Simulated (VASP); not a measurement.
# TiC: density of states

TiC in the cubic space group Fm3̄m; a = 4.290 Å. Calculated in VASP with the AM05 functional (11 × 11 × 11 k-points). The cell was relaxed with AM05. Zero is the Fermi level.

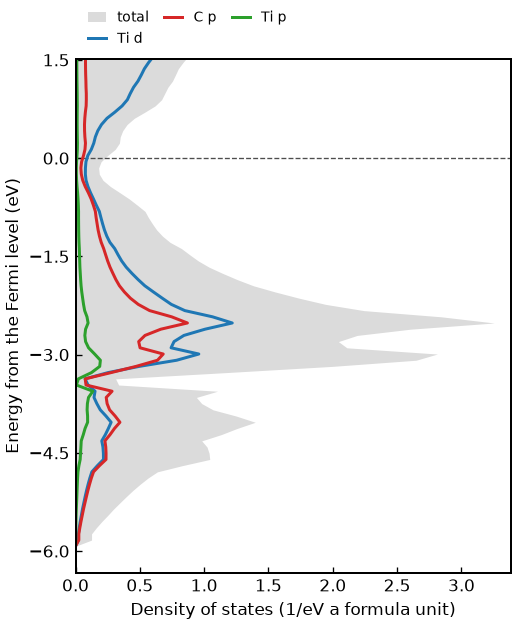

The density of states at the Fermi level is 0.23 per eV and formula unit; within 0.3 eV of it the states are a mix of Ti d (40 %) and C p (25 %). By $\gamma = \pi^2 k_B^2 N(E_F)/3$ this means an electronic heat capacity of 0.54 mJ/(mol K²) times the temperature, before electron–phonon coupling raises it. From about −5.8 eV up to zero the filled states follow one another without a break and hold 6 electrons a formula unit. The run's other 10 electrons a formula unit lie deeper. Shares are parts of the total, and like the curves by orbital they count only what lies inside spheres round the atoms.

The run (VASP, SCF and DOS, AM05, TiC, 2 atoms, k-mesh 11×11×11, cutoff 520 eV) took 12 s on 2 MPI ranks of Intel Xeon Platinum 8375C at 2.90GHz (Ice Lake), shared host.
